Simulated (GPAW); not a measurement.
# Angle-resolved view of the (001) face of hcp Zn (6-atom slab), part 4 of 4

Wanted: the bands by layer, the work function or ionisation potential, and valence spectra of the (001) face of hcp Zn (6-atom slab).

GPAW 26.7.0; DFT, PBEsol, PAW datasets of GPAW, plane waves, scalar-relativistic.

So far, work function, upper face (eV): step 3 (relaxing the atoms) 4.16; step 4 (layer-resolved bands, DOS and potential) 4.21.

## Step 5: Other settings: eigensolver = "cg"

This step: DFT, PBEsol, PAW datasets of GPAW, plane waves, scalar-relativistic; changed: eigensolver = "cg" (GPAW 26.7.0).

Some settings are changed to see whether the read-outs move.

Input file run.py:

```python
import json
import numpy as np
from ase import Atoms
from ase.parallel import paropen
from gpaw import GPAW, PW, FermiDirac, Mixer, MixerDif, setup_paths

setup_paths.insert(0, '.')
atoms = Atoms(['Zn', 'Zn', 'Zn', 'Zn', 'Zn', 'Zn'],
              cell=[[2.67, 0.0, 0.0], [-1.335, 2.312288, 0.0], [0.0, 0.0, 25.415]],
              scaled_positions=[[0.333332, 0.666668, 0.731458], [0.666667, 0.333333, 0.638859], [0.333333, 0.666667, 0.548849], [0.666667, 0.333333, 0.451151], [0.333333, 0.666667, 0.361141], [0.666668, 0.333332, 0.268542]],
              pbc=(True, True, True))
params = dict(mode=PW(420),
              xc='PBEsol',
              kpts={'size': (18, 18, 1), 'gamma': True},
              occupations=FermiDirac(0.05),
              nbands=-8,
              maxiter=200,
              txt='gs.txt',
              mixer=Mixer(0.05, 8, 80),
              eigensolver='cg')
atoms.calc = calc = GPAW(**params)
atoms.get_potential_energy()
ef = calc.get_fermi_level()
nk, ns = len(calc.get_ibz_k_points()), calc.get_number_of_spins()
out = dict(free=atoms.get_potential_energy(force_consistent=True), ef=ef, nel=calc.get_number_of_electrons(), cell=atoms.cell[:], frac=atoms.get_scaled_positions(wrap=False),
           eig=[[calc.get_eigenvalues(k, s) for k in range(nk)] for s in range(ns)], forces=atoms.get_forces(apply_constraint=False))
out['v'] = calc.get_electrostatic_potential().mean(axis=(0, 1))
dos = calc.dos(shift_fermi_level=False)
e = ef + np.arange(-30, 12, 0.05)
out['e'], out['dos'] = e - ef, dos.raw_dos(e, width=0.15)
with paropen('out.json', 'w') as f:
    json.dump(out, f, default=lambda a: a.tolist())
```

On the command line:

```sh
gpaw-setup -f PBEsol Zn > setup.log
OMP_NUM_THREADS=1 mpirun -n 4 gpaw python run.py > run.log
```

Log:

```text
[banner, memory and clock lines left out]
___ ___ ___ _ _ _
 |   |   |_  | | | |
 | | | | | . | | | |
 |__ |  _|___|_____|  26.7.0
 |___|_|

units:  Angstrom and eV
cores:  4
OpenMP: True

Versions:

Paths:

Git-hashes:

OMP_NUM_THREADS: 1

Input parameters:
  eigensolver: cg
  kpts: {gamma: True,
         size: (18, 18, 1)}
  maxiter: 200
  mixer: {backend: pulay,
          beta: 0.05,
          method: separate,
          nmaxold: 8,
          weight: 80}
  mode: {ecut: 420.0,
         name: pw}
  nbands: -8
  occupations: {fixmagmom: False,
                name: fermi-dirac,
                width: 0.05}
  xc: PBEsol

System changes: positions, numbers, cell, pbc, initial_charges, initial_magmoms

Initialize ...

species:
  Zn:
    name:    Zinc
    Z:       30.0
    valence: 12
    core:    18
    charge:  0.0  # [|e|]
    compensation charges:
      type: gauss
      rc: 0.37  # [Å]
      lmax: 2
    cutoffs:
      filter: 2.14  # [Å]
      core: 2.28  # [Å]
    projectors
    | kind |    occ | energy [eV] | rcut [Å] |
    |------|--------|-------------|----------|
    |   4s |  2.000 |      -5.996 |    1.286 |
    |   4p |  0.000 |      -1.076 |    1.270 |
    |   3d | 10.000 |     -10.170 |    1.180 |
    |    s |        |      21.215 |    1.286 |
    |    p |        |      26.135 |    1.270 |
    |    d |        |      17.041 |    1.180 |

    Using partial waves for Zn as LCAO basis

Reference energy: -292936.473660  # eV

Spin-paired calculation

Convergence criteria:
 Maximum [total energy] change in last 3 cyles: 0.0005 eV / valence electron
 Maximum integral of absolute [dens]ity change: 0.0001 electrons / valence electron
 Maximum integral of absolute [eigenst]ate change: 4e-08 eV^2 / valence electron
 Maximum number of scf [iter]ations: 200
 (Square brackets indicate name in SCF output, whereas a 'c' in
 the SCF output indicates the quantity has converged.)

Symmetries present (total): 2

  ( 1  0  0)  (-1  0  0)
  ( 0  1  0)  ( 0 -1  0)
  ( 0  0  1)  ( 0  0 -1)

324 k-points: 18 x 18 x 1 Monkhorst-Pack grid + [1/36,1/36,0.000000]
164 k-points in the irreducible part of the Brillouin zone
       k-points in crystal coordinates                weights
   0:    -0.00000000   -0.00000000    0.00000000          1/324
   1:    -0.00000000    0.05555556    0.00000000          2/324
   2:    -0.00000000    0.11111111    0.00000000          2/324
   3:    -0.00000000    0.16666667    0.00000000          2/324
   4:    -0.00000000    0.22222222    0.00000000          2/324
   5:    -0.00000000    0.27777778    0.00000000          2/324
   6:    -0.00000000    0.33333333    0.00000000          2/324
   7:    -0.00000000    0.38888889    0.00000000          2/324
   8:    -0.00000000    0.44444444    0.00000000          2/324
   9:    -0.00000000    0.50000000    0.00000000          1/324
          ...
 163:     0.50000000    0.50000000    0.00000000          1/324

Wave functions: Plane wave expansion
  Cutoff energy: 420.000 eV
  Number of coefficients (min, max): 3018, 3119
  Pulay-stress correction: 0.000000 eV/Ang^3 (de/decut=0.000000)
  Using FFTW library
  Wavefunction extrapolation:
    Improved wavefunction reuse through dual PAW basis

Occupation numbers: Fermi-Dirac:
  width: 0.0500  # eV

Eigensolver
   CG(niter=4, rtol=3.0e-01)

Densities:
  Coarse grid: 14*14*125 grid
  Fine grid: 28*28*250 grid
  Total Charge: 0.000000

Density mixing:
  Method: separate
  Backend: pulay
  Linear mixing parameter: 0.05
  old densities: 8
  Width of damping distribution: 1.1
  Damping of long wavelength oscillations: 80

Hamiltonian:
  XC and Coulomb potentials evaluated on a 28*28*250 grid
  Using the PBEsol Exchange-Correlation functional
  External potential:
    NoExternalPotential

XC parameters: PBEsol with 2 nearest neighbor stencil

Memory estimate:
  Process memory now: 158.37 MiB
  Calculator: 122.89 MiB
    Density: 11.10 MiB
      Arrays: 4.86 MiB
      Localized functions: 3.25 MiB
      Mixer: 2.99 MiB
    Hamiltonian: 3.24 MiB
      Arrays: 3.18 MiB
      XC: 0.00 MiB
      Poisson: 0.00 MiB
      vbar: 0.07 MiB
    Wavefunctions: 108.55 MiB
      Arrays psit_nG: 85.86 MiB
      Eigensolver: 2.33 MiB
      Projections: 2.97 MiB
      Projectors: 14.50 MiB
      PW-descriptor: 2.89 MiB

Total number of cores used: 4
Parallelization over k-points: 4

Number of atoms: 6
Number of atomic orbitals: 54
Number of bands in calculation: 44
Number of valence electrons: 72
Bands to converge: occupied

... initialized

Initializing position-dependent things.

Density initialized from atomic densities
Creating initial wave functions:
  44 bands from LCAO basis set

        Zn

          Zn

        Zn

          Zn

        Zn

          Zn

Atomic positions and initial magnetic moments

Positions:
   0 Zn    -0.000005    1.541528   18.590005    ( 0.0000,  0.0000,  0.0000)
   1 Zn     1.335001    0.770762   16.236601    ( 0.0000,  0.0000,  0.0000)
   2 Zn    -0.000001    1.541526   13.948997    ( 0.0000,  0.0000,  0.0000)
   3 Zn     1.335001    0.770762   11.466003    ( 0.0000,  0.0000,  0.0000)
   4 Zn    -0.000001    1.541526    9.178399    ( 0.0000,  0.0000,  0.0000)
   5 Zn     1.335005    0.770760    6.824995    ( 0.0000,  0.0000,  0.0000)

Unit cell:
           periodic     x           y           z      points  spacing
  1. axis:    yes    2.670000    0.000000    0.000000    14     0.1652
  2. axis:    yes   -1.335000    2.312288    0.000000    14     0.1652
  3. axis:    yes    0.000000    0.000000   25.415000   125     0.2033

  Lengths:   2.670000   2.670000  25.415000
  Angles:   90.000000  90.000000 119.999998

Effective grid spacing dv^(1/3) = 0.1857

iter:   1       0s    -8.782222
iter:   2      15s    -9.731033   +0.82  -1.47
iter:   3      31s    -9.824933   -0.47  -1.46
iter:   4      42s    -9.645790   -0.30  -1.46
iter:   5      53s    -9.316136   +0.63  -1.50
iter:   6      65s    -9.404021   +0.43  -1.66
iter:   7      76s    -9.400247   +0.08  -1.89
iter:   8      85s    -9.672935   +0.65  -1.99
iter:   9      96s    -9.447612   +0.41  -1.96
iter:  10     110s    -9.386615   -0.51  -2.20
iter:  11     127s    -9.390412   -0.78  -2.33
iter:  12     138s    -9.417319c  -0.95  -2.31
iter:  13     148s    -9.350442   +0.05  -2.29
iter:  14     159s    -9.354721   -0.84  -2.75
iter:  15     177s    -9.369379c  -1.28  -2.72
iter:  16     189s    -9.370668c  -1.62  -2.56
iter:  17     199s    -9.354639c  -0.76  -2.51
iter:  18     210s    -9.357454c  -1.93  -2.68
iter:  19     221s    -9.354126c  -1.60  -2.64
iter:  20     238s    -9.353395c  -2.16  -2.81
iter:  21     252s    -9.353419c  -3.16  -3.12
iter:  22     269s    -9.353434c  -3.85  -3.16
iter:  23     280s    -9.353061c  -2.45  -3.17
iter:  24     296s    -9.353090c  -3.25  -3.45
iter:  25     309s    -9.353097c  -3.71  -3.44
iter:  26     325s    -9.353101c  -4.43  -3.50
iter:  27     336s    -9.353087c  -3.93  -3.53
iter:  28     347s    -9.353078c  -4.08  -3.59
iter:  29     360s    -9.353118c  -4.44  -3.58
iter:  30     370s    -9.353092c  -3.60  -3.48
iter:  31     382s    -9.353114c  -3.71  -3.70
iter:  32     392s    -9.353094c  -3.71  -3.73
iter:  33     408s    -9.353099c  -4.65  -4.04c
iter:  34     420s    -9.353111c  -4.77  -4.06c
iter:  35     430s    -9.353096c  -3.63  -3.93
iter:  36     441s    -9.353095c  -4.53  -4.43c
iter:  37     457s    -9.353097c  -4.94  -4.52c
iter:  38     472s    -9.353098c  -6.06  -4.55c
iter:  39     482s    -9.353096c  -5.63  -4.52c
iter:  40     493s    -9.353097c  -5.95  -4.52c
iter:  41     509s    -9.353097c  -6.48  -4.54c
iter:  42     525s    -9.353097c  -6.85  -4.52c
iter:  43     535s    -9.353096c  -6.15  -4.50c
iter:  44     547s    -9.353095c  -5.73  -4.56c
iter:  45     557s    -9.353096c  -5.51  -4.61c
iter:  46     567s    -9.353095c  -4.77  -4.71c
iter:  47     577s    -9.353095c  -5.35  -4.53c
iter:  48     590s    -9.353095c  -6.05  -4.76c
iter:  49     602s    -9.353095c  -6.13  -5.08c
iter:  50     612s    -9.353095c  -6.07  -5.21c
iter:  51     624s    -9.353095c  -6.58  -5.38c
iter:  52     641s    -9.353095c  -7.29  -5.42c
iter:  53     655s    -9.353095c  -7.80c -5.43c

Converged after 53 iterations.

Dipole moment: (0.000000, 0.000000, -0.000000) |e|*Ang

Energy contributions relative to reference atoms: (reference = -292936.473660)

Kinetic:        -16.844183
Potential:      +25.452442
External:        +0.000000
XC:             -17.810147
Entropy (-ST):   -0.008693
Local:           -0.146861
SIC:             +0.000000
Free energy:     -9.357442
Extrapolated:    -9.353095

Showing only first 2 kpts
 Kpt  Band  Eigenvalues  Occupancy
  0    34     -3.79345    2.00000
  0    35     -1.93147    2.00000
  0    36     -0.63285    2.00000
  0    37      1.89518    1.87890

  1    34     -3.68688    2.00000
  1    35     -1.85556    2.00000
  1    36     -0.50935    2.00000
  1    37      1.98267    1.45896

Fermi level: 2.03227

No gap
No difference between direct/indirect transitions

Forces in eV/Ang:
  0 Zn   -0.00000    0.00000   -0.01141
  1 Zn   -0.00000    0.00000    0.02397
  2 Zn   -0.00000    0.00000   -0.31325
  3 Zn    0.00000   -0.00000    0.31325
  4 Zn    0.00000   -0.00000   -0.02397
  5 Zn    0.00000   -0.00000    0.01141

Initializing position-dependent things.

Timing:                              incl.     excl.
Forces:                              1.004     1.004   0.1% |
Hamiltonian:                         0.116     0.000   0.0% |
 Atomic:                             0.060     0.031   0.0% |
  XC Correction:                     0.029     0.029   0.0% |
 Calculate atomic Hamiltonians:      0.005     0.005   0.0% |
 Communicate:                        0.000     0.000   0.0% |
 Initialize Hamiltonian:             0.000     0.000   0.0% |
 Poisson:                            0.000     0.000   0.0% |
 XC 3D grid:                         0.051     0.051   0.0% |
LCAO initialization:                 6.223     0.020   0.0% |
 LCAO eigensolver:                   0.512     0.002   0.0% |
  Calculate projections:             0.006     0.006   0.0% |
  DenseAtomicCorrection:             0.014     0.014   0.0% |
  Distribute overlap matrix:         0.001     0.001   0.0% |
  Orbital Layouts:                   0.038     0.038   0.0% |
  Potential matrix:                  0.431     0.431   0.1% |
  Sum over cells:                    0.020     0.020   0.0% |
 LCAO to grid:                       5.185     5.185   0.8% |
 Set positions (LCAO WFS):           0.506     0.079   0.0% |
  Basic WFS set positions:           0.000     0.000   0.0% |
  Basis functions set positions:     0.000     0.000   0.0% |
  P tci:                             0.250     0.250   0.0% |
  ST tci:                            0.169     0.169   0.0% |
  mktci:                             0.007     0.007   0.0% |
PWDescriptor:                        0.022     0.022   0.0% |
Redistribute:                        0.006     0.006   0.0% |
SCF-cycle:                         665.523    17.609   2.6% ||
 CG:                               619.031   385.124  57.1% |----------------------|
  Apply H:                          77.270    75.109  11.1% |---|
   HMM T:                            2.161     2.161   0.3% |
  CG: orthonormalize:               90.088    41.759   6.2% |-|
   CG: overlap:                     30.508    30.508   4.5% |-|
   CG: overlap2:                    17.821    17.821   2.6% ||
   calc_h_matrix:                   53.489     6.618   1.0% |
    Apply H:                        46.872    45.507   6.8% |--|
     HMM T:                          1.364     1.364   0.2% |
   diagonalize:                      1.320     1.320   0.2% |
   rotate_psi:                      11.648    11.648   1.7% ||
 Density:                           22.625     0.001   0.0% |
  Atomic density matrices:           0.334     0.334   0.0% |
  Mix:                               0.487     0.487   0.1% |
  Multipole moments:                 0.007     0.007   0.0% |
  Pseudo density:                   21.797    21.755   3.2% ||
   Symmetrize density:               0.041     0.041   0.0% |
 Hamiltonian:                        5.787     0.023   0.0% |
  Atomic:                            3.050     1.550   0.2% |
   XC Correction:                    1.500     1.500   0.2% |
  Calculate atomic Hamiltonians:     0.247     0.247   0.0% |
  Communicate:                       0.001     0.001   0.0% |
  Poisson:                           0.015     0.015   0.0% |
  XC 3D grid:                        2.451     2.451   0.4% |
 Orthonormalize:                     0.471     0.004   0.0% |
  calc_s_matrix:                     0.069     0.069   0.0% |
  inverse-cholesky:                  0.007     0.007   0.0% |
  projections:                       0.276     0.276   0.0% |
  rotate_psi_s:                      0.115     0.115   0.0% |
Set symmetry:                        0.005     0.005   0.0% |
Other:                               1.254     1.254   0.2% |
Total:                                       674.154 100.0%

Memory usage: 331.96 MiB
```

It took 11 min on 4 MPI ranks of Arm Neoverse V1, shared host; 45 min of CPU time.

This step gave:

```
work function, upper face : 4.208 eV
work function, lower face : 4.208 eV
```

DOS against E, zero at the Fermi level; read off at these points:

| E (eV) | DOS (states/eV/cell) |
| --- | --- |
| -11 | 0 |
| -10 | 0.593 |
| -9 | 1.11 |
| -8 | 30.5 |
| -7 | 39.4 |
| -6 | 1.41 |
| -5 | 1.69 |
| -4 | 1.69 |
| -3 | 2.08 |
| -2 | 1.35 |
| -1 | 1.19 |
| 0 | 1.1 |
| 1 | 1.77 |
| 2 | 1.27 |
| 3 | 1.75 |

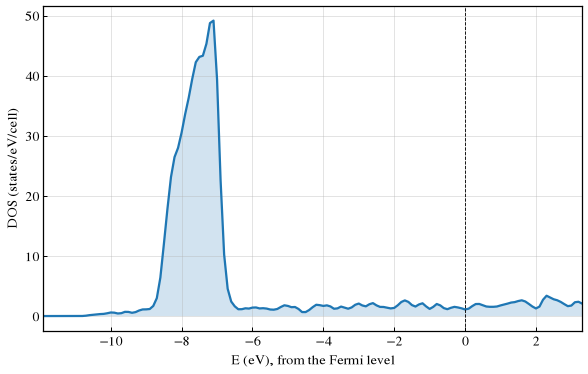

DOS against E.

Side by side:

| quantity | this run | base run | difference |
| --- | --- | --- | --- |
| work function, upper face (eV) | 4.2076 | 4.2074 | 2.0e-4 |
| work function, lower face (eV) | 4.2076 | 4.2074 | 2.0e-4 |

The work function move by 0.00 eV at most against the base run, and the converged energy is the same to the last digits.

The DOS has its highest peak at -7.1 eV.

## Step 6: What came out

| Property | Result |
| --- | --- |
| work function | 4.21 eV |

In words: The Fermi level of the (001) face of hcp Zn (6-atom slab) lies 4.21 eV below the vacuum. No level with weight over 0.3 between −3.0 and 2.2 eV at the labelled points has over 36 % of its weight in the top region and under 6 % in the middle, the test used here for a surface state; levels near these limits can still be surface states of a thicker slab. Small or evenly spaced maxima in the DOS and spectra can be ripples of the k-mesh or the slab's few quantum-well levels. The slab's own atoms span 11.8 Å, so bulk bands appear as a few quantum-well levels, and states of the two faces can mix.

[Logs are printed without paths, hosts, clocks, repeated set-up lines and the standing remarks that a program may print on its own settings, such as how far it seeks lower states.]

[Hosts, paths, dates, database ids (printed as entryN), source tags and the programs' standing remarks are cut or masked in the printed files.]

[Maps of the electrostatic potential energy from the unnamed code leave out the sawtooth potential of an applied field or a dipole correction, so their vacuum need not be flat; work functions include it.]
